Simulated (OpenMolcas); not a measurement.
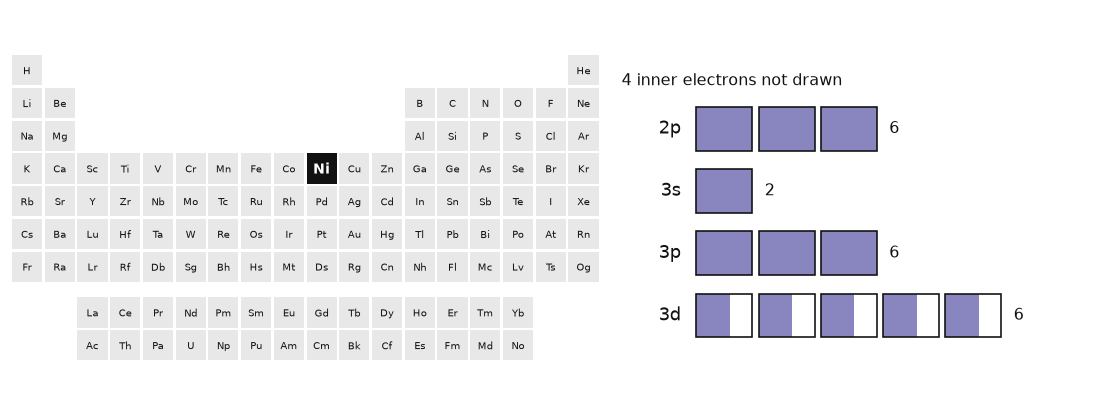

Left, the place of nickel in the periodic table; right, the outer shells of the leading configuration of the lowest level: a box for each of the 2l + 1 orbitals, shaded by the share of the shell that is filled, with the electron count at the right.

Ni⁴⁺: multiconfigurational calculation (part 1 of 2)

- system: Ni⁴⁺, among 5 point charges of −2.6 e at 1.58 Å, trigonal bipyramid (D3h), axial distortion 0.92, whose field is part of the energies.
- method: state-averaged CASSCF, active space 6 electrons in the shell 3d, basis ANO-RCC-VTZP, DKH2 scalar Hamiltonian, spin-orbit coupling by RASSI with atomic mean-field integrals (OpenMolcas)

## Results in brief

```
                                 quantity                                                                 value
                                  outcome                                                             converged
      energy of the lowest spin-free term                                                   −1533.11558 hartree
    energy of the lowest spin-orbit level                                                   −1533.11960 hartree
largest spread among components of a term                                                              0.0 cm⁻¹
                                 hardware  1 thread of Arm Neoverse V2, 24 GiB of memory available, shared host
                                wall time                                                                  23 s
```

## Remarks

Without dynamic correlation the splittings between terms come out too large, often by 20 to 50 %. To bear in mind: point charges lack covalency, field too small at true ligand charges; small active space favours high spin, ground spin may be wrong.

## The input
```
&GATEWAY
Coord
1

Ni 0.0 0.0 0.0
Basis=ANO-RCC-VTZP
Group=NoSym
NoMove
AngMom=0.0 0.0 0.0
AMFI
XField
5 Angstrom 0
1.580000 0.000000 0.000000 -2.600000
-0.790000 1.368320 0.000000 -2.600000
-0.790000 -1.368320 0.000000 -2.600000
0.000000 0.000000 1.453600 -2.600000
0.000000 0.000000 -1.453600 -2.600000
&SEWARD
&RASSCF
FileOrb=start.orb
Symmetry=1
Spin=5
nActEl=6 0 0
Inactive=9
Ras2=5
CIRoot=5 5 1
SDav=5
CIMx=300
Iter=120 100
PrWF=0.3
OrbListing=Nothing
MaxOrb=0
SupSym
1
15 10 11 12 13 14 27 28 29 30 31 32 33 34 35 36
>>> COPY $Project.JobIph JOB001
&RASSCF
FileOrb=start.orb
Symmetry=1
Spin=3
nActEl=6 0 0
Inactive=9
Ras2=5
CIRoot=45 45 1
SDav=45
CIMx=300
Iter=120 100
PrWF=0.3
OrbListing=Nothing
MaxOrb=0
SupSym
1
15 10 11 12 13 14 27 28 29 30 31 32 33 34 35 36
>>> COPY $Project.JobIph JOB002
&RASSCF
FileOrb=start.orb
Symmetry=1
Spin=1
nActEl=6 0 0
Inactive=9
Ras2=5
CIRoot=50 50 1
SDav=50
CIMx=300
Iter=120 100
PrWF=0.3
OrbListing=Nothing
MaxOrb=0
SupSym
1
15 10 11 12 13 14 27 28 29 30 31 32 33 34 35 36
>>> COPY $Project.JobIph JOB003
&RASSI
NrOfJobIphs=3 5 45 50
1 2 3 4 5
1 2 3 4 5 6 7 8 9 10 11 12 13 14 15 16 17 18 19 20 21 22 23 24 25 26 27
28 29 30 31 32 33 34 35 36 37 38 39 40 41 42 43 44 45
1 2 3 4 5 6 7 8 9 10 11 12 13 14 15 16 17 18 19 20 21 22 23 24 25 26 27
28 29 30 31 32 33 34 35 36 37 38 39 40 41 42 43 44 45 46 47 48 49 50
IphNames
JOB001
JOB002
JOB003
EJob
SpinOrbit
DIPRint=1.0
SOCoupling=1000.0
Subsets=2
Property=9
'ANGMOM' 1 'ANGMOM' 2 'ANGMOM' 3 'MLTPL  1' 1 'MLTPL  1' 2 'MLTPL  1' 3
'AMFI' 1 'AMFI' 2 'AMFI' 3
SOProperty=3
'ANGMOM' 1 'ANGMOM' 2 'ANGMOM' 3
```

The file start.orb holds starting orbitals from an earlier step. A driver script formed the levels outside the program, from RASSI's spin-orbit matrix and the active-space energies, averaged over the components of each term or state.

Command:
```bash
OMP_NUM_THREADS=1 MOLCAS_MEM=1689 MOLCAS_PROJECT=a pymolcas a.inp > a.log  # once for each step of the input, in one work folder
```

## The program's output (extracts)
```
--- SEWARD ---
Basis set label: NI.ANO-RCC...6S5P3D2F1G.

      Electronic valence basis set:
      ------------------
      Associated Effective Charge  28.000000 au
      Associated Actual Charge     28.000000 au
      Nuclear Model: Point charge

      Shell  nPrim  nBasis  Cartesian Spherical Contaminant
         s      21       6        X
         p      15       5        X
         d      10       3                 X
         f       6       2                 X
         g       4       1                 X
                  Relativistic Douglas-Kroll-Hess integrals:
                    - DKH order of Hamiltonian: 2
                    - DKH order of Properties : 0
                  Atomic mean-field integrals
--- RASSCF ---
Wave function specifications:
      -----------------------------

      Number of closed shell electrons          18
      Number of electrons in active shells       6
      Max number of holes in RAS1 space          0
      Max nr of electrons in RAS3 space          0
      Number of inactive orbitals                9
      Number of active orbitals                  5
      Number of secondary orbitals              45
      Spin quantum number                      2.0
      State symmetry                             1
Orbital specifications:
      -----------------------

      Symmetry species                           1
                                                 a
      Frozen orbitals                            0
      Inactive orbitals                          9
      Active orbitals                            5
      RAS1 orbitals                              0
      RAS2 orbitals                              5
      RAS3 orbitals                              0
      Secondary orbitals                        45
      Deleted orbitals                           0
      Number of basis functions                 59
      Number of CSFs                             5
      Number of root(s) required                 5
      Iter CI   SX   CI       RASSCF       Energy    max ROT     max BLB   max BLB  Level Ln srch  Step   QN
          iter iter root      energy       change     param      element    value   shift minimum  type update
 Nr of preliminary CI iterations:   1
      Total energies have been shifted. Add                -1000.00 au
        1   1   10    0  -532.19935315    0.00E+00  -2.29E-01*  12  29 1  9.48E-01*  0.00   0.00    SX    NO
        2   1   12    0  -532.99469112   -7.95E-01*  5.63E-02    7  21 1  4.20E-01*  0.00   0.00    SX    NO
        3   1   11    0  -533.07472853   -8.00E-02*  3.48E-02    9  23 1 -1.52E-01*  0.00   0.00    SX    NO
        4   1   11    0  -533.08733295   -1.26E-02*  2.13E-02    7  21 1  9.74E-02*  0.00   0.00    SX    NO
        5   1   11    0  -533.09134435   -4.01E-03* -8.09E-03    7  21 1 -5.60E-02*  0.00   0.62    QN   YES
        6   1    9    0  -533.09362811   -2.28E-03*  4.34E-04    9  23 1 -2.00E-03*  0.00   1.04    QN   YES
        7   1    6    0  -533.09363205   -3.94E-06*  1.12E-05    7  21 1  4.66E-05   0.00   1.00    QN   YES
        8   1    5    0  -533.09363205   -2.09E-09  -1.41E-06    6  17 1 -8.09E-06   0.00   1.02    QN   YES
      Convergence after  8 iterations
        9   1    5    0  -533.09363205   -4.66E-11  -1.41E-06   13  30 1  2.76E-07   0.00   1.02    QN   YES
      Natural orbitals and occupation numbers for root  1
      sym 1:   1.000000   2.000000   1.000000   1.000000   1.000000
      Natural orbitals and occupation numbers for root  2
      sym 1:   2.000000   1.000000   1.000000   1.000000   1.000000
      Natural orbitals and occupation numbers for root  3
      sym 1:   2.000000   1.000000   1.000000   1.000000   1.000000
::    RASSCF root number  1 Total energy:  -1533.11557771
::    RASSCF root number  2 Total energy:  -1533.11557771
::    RASSCF root number  3 Total energy:  -1533.09544477
::    RASSCF root number  4 Total energy:  -1533.09544476
::    RASSCF root number  5 Total energy:  -1533.04611532
--- RASSCF ---
Wave function specifications:
      -----------------------------

      Number of closed shell electrons          18
      Number of electrons in active shells       6
      Max number of holes in RAS1 space          0
      Max nr of electrons in RAS3 space          0
      Number of inactive orbitals                9
      Number of active orbitals                  5
      Number of secondary orbitals              45
      Spin quantum number                      1.0
      State symmetry                             1
Orbital specifications:
      -----------------------

      Symmetry species                           1
                                                 a
      Frozen orbitals                            0
      Inactive orbitals                          9
      Active orbitals                            5
      RAS1 orbitals                              0
      RAS2 orbitals                              5
      RAS3 orbitals                              0
      Secondary orbitals                        45
      Deleted orbitals                           0
      Number of basis functions                 59
      Number of CSFs                            45
      Number of root(s) required                45
      Iter CI   SX   CI       RASSCF       Energy    max ROT     max BLB   max BLB  Level Ln srch  Step   QN
          iter iter root      energy       change     param      element    value   shift minimum  type update
 Nr of preliminary CI iterations:   1
      Total energies have been shifted. Add                -1000.00 au
        1   1    7    0  -532.88986211    0.00E+00  -6.86E-03   12  29 1 -2.01E-02*  0.00   0.00    SX    NO
        2   1   10    0  -532.89042637   -5.64E-04* -2.19E-03    8  22 1 -1.56E-02*  0.00   0.00    SX    NO
        3   1    9    0  -532.89050883   -8.25E-05*  1.36E-03    8  22 1  7.49E-03*  0.00   0.00    SX    NO
        4   1    9    0  -532.89053717   -2.83E-05* -8.01E-04    7  21 1 -4.87E-03*  0.00   0.00    SX    NO
        5   1    9    0  -532.89054765   -1.05E-05*  3.04E-04    8  22 1  2.92E-03*  0.00   0.62    QN   YES
        6   1    4    0  -532.89055382   -6.17E-06* -7.35E-07   12  34 1  4.41E-06   0.00   1.00    QN   YES
        7   1    2    0  -532.89055382   -2.93E-11   6.78E-08    6  17 1  7.61E-07   0.00   1.08    QN   YES
      Convergence after  7 iterations
        8   1    2    0  -532.89055382   -1.14E-12   6.78E-08    6  17 1  2.05E-07   0.00   1.08    QN   YES
      Natural orbitals and occupation numbers for root  1
      sym 1:   1.788284   1.788284   0.120462   1.151485   1.151485
      Natural orbitals and occupation numbers for root  2
      sym 1:   1.460740   1.460739   0.193804   1.442358   1.442358
      Natural orbitals and occupation numbers for root  3
      sym 1:   1.460739   1.460740   0.193804   1.442358   1.442359
::    RASSCF root number  1 Total energy:  -1532.99906512
::    RASSCF root number  2 Total energy:  -1532.99620743
::    RASSCF root number  3 Total energy:  -1532.99620743
::    RASSCF root number  4 Total energy:  -1532.98938291
::    RASSCF root number  5 Total energy:  -1532.98938291
::    RASSCF root number  6 Total energy:  -1532.97348285
::    RASSCF root number  7 Total energy:  -1532.97348285
::    RASSCF root number  8 Total energy:  -1532.96732277
::    RASSCF root number  9 Total energy:  -1532.96732277
::    RASSCF root number 10 Total energy:  -1532.96612621
::    RASSCF root number 11 Total energy:  -1532.96284038
::    RASSCF root number 12 Total energy:  -1532.96284038
::    RASSCF root number 13 Total energy:  -1532.95235516
::    RASSCF root number 14 Total energy:  -1532.95235516
::    RASSCF root number 15 Total energy:  -1532.94486377
::    RASSCF root number 16 Total energy:  -1532.94486377
::    RASSCF root number 17 Total energy:  -1532.94228979
::    RASSCF root number 18 Total energy:  -1532.94228978
::    RASSCF root number 19 Total energy:  -1532.93053152
::    RASSCF root number 20 Total energy:  -1532.93053152
::    RASSCF root number 21 Total energy:  -1532.93048107
::    RASSCF root number 22 Total energy:  -1532.93048107
::    RASSCF root number 23 Total energy:  -1532.92990943
::    RASSCF root number 24 Total energy:  -1532.92982206
::    RASSCF root number 25 Total energy:  -1532.92111345
::    RASSCF root number 26 Total energy:  -1532.92111345
::    RASSCF root number 27 Total energy:  -1532.91484625
::    RASSCF root number 28 Total energy:  -1532.91484625
::    RASSCF root number 29 Total energy:  -1532.89661628
::    RASSCF root number 30 Total energy:  -1532.89661628
--- RASSCF ---
Wave function specifications:
      -----------------------------

      Number of closed shell electrons          18
      Number of electrons in active shells       6
      Max number of holes in RAS1 space          0
      Max nr of electrons in RAS3 space          0
      Number of inactive orbitals                9
      Number of active orbitals                  5
      Number of secondary orbitals              45
      Spin quantum number                      0.0
      State symmetry                             1
Orbital specifications:
      -----------------------

      Symmetry species                           1
                                                 a
      Frozen orbitals                            0
      Inactive orbitals                          9
      Active orbitals                            5
      RAS1 orbitals                              0
      RAS2 orbitals                              5
      RAS3 orbitals                              0
      Secondary orbitals                        45
      Deleted orbitals                           0
      Number of basis functions                 59
      Number of CSFs                            50
      Number of root(s) required                50
      Iter CI   SX   CI       RASSCF       Energy    max ROT     max BLB   max BLB  Level Ln srch  Step   QN
          iter iter root      energy       change     param      element    value   shift minimum  type update
 Nr of preliminary CI iterations:   1
      Total energies have been shifted. Add                -1000.00 au
        1   1    8    0  -532.78936301    0.00E+00   4.39E-03   12  29 1 -9.98E-03*  0.00   0.00    SX    NO
        2   1    9    0  -532.78950697   -1.44E-04*  1.36E-03    8  22 1 -7.85E-03*  0.00   0.00    SX    NO
        3   1    9    0  -532.78952755   -2.06E-05*  8.61E-04    8  22 1  3.79E-03*  0.00   0.00    SX    NO
        4   1    9    0  -532.78953476   -7.21E-06* -5.13E-04    8  22 1 -2.48E-03*  0.00   0.00    SX    NO
        5   1    8    0  -532.78953746   -2.70E-06*  1.96E-04    8  22 1  1.50E-03*  0.00   0.62    QN   YES
        6   1    3    0  -532.78953908   -1.62E-06* -2.83E-07   12  34 1  1.47E-06   0.00   1.00    QN   YES
        7   1    2    0  -532.78953908   -6.82E-12   5.46E-08    8  22 1 -3.58E-07   0.00   1.05    QN   YES
      Convergence after  7 iterations
        8   1    2    0  -532.78953908    4.09E-12   5.46E-08    7  24 1 -9.42E-08   0.00   1.05    QN   YES
      Natural orbitals and occupation numbers for root  1
      sym 1:   1.958146   1.958146   0.069050   1.007326   1.007333
      Natural orbitals and occupation numbers for root  2
      sym 1:   1.958146   1.958146   0.069050   1.007328   1.007331
      Natural orbitals and occupation numbers for root  3
      sym 1:   1.597326   1.597326   0.235409   1.284973   1.284965
::    RASSCF root number  1 Total energy:  -1532.93247929
::    RASSCF root number  2 Total energy:  -1532.93247929
::    RASSCF root number  3 Total energy:  -1532.93089358
::    RASSCF root number  4 Total energy:  -1532.92404142
::    RASSCF root number  5 Total energy:  -1532.92404142
::    RASSCF root number  6 Total energy:  -1532.92008693
::    RASSCF root number  7 Total energy:  -1532.92008693
::    RASSCF root number  8 Total energy:  -1532.91182082
::    RASSCF root number  9 Total energy:  -1532.91182082
::    RASSCF root number 10 Total energy:  -1532.89598171
::    RASSCF root number 11 Total energy:  -1532.89598171
::    RASSCF root number 12 Total energy:  -1532.89431857
::    RASSCF root number 13 Total energy:  -1532.89431857
::    RASSCF root number 14 Total energy:  -1532.88420129
::    RASSCF root number 15 Total energy:  -1532.88093047
::    RASSCF root number 16 Total energy:  -1532.88093047
::    RASSCF root number 17 Total energy:  -1532.87936073
::    RASSCF root number 18 Total energy:  -1532.87936073
::    RASSCF root number 19 Total energy:  -1532.86562537
::    RASSCF root number 20 Total energy:  -1532.86562537
::    RASSCF root number 21 Total energy:  -1532.85382136
::    RASSCF root number 22 Total energy:  -1532.85382136
::    RASSCF root number 23 Total energy:  -1532.85125419
::    RASSCF root number 24 Total energy:  -1532.84948098
::    RASSCF root number 25 Total energy:  -1532.84948098
::    RASSCF root number 26 Total energy:  -1532.83292607
::    RASSCF root number 27 Total energy:  -1532.83292607
::    RASSCF root number 28 Total energy:  -1532.81294458
::    RASSCF root number 29 Total energy:  -1532.80720223
::    RASSCF root number 30 Total energy:  -1532.79475030
```

(Continued in part 2.)
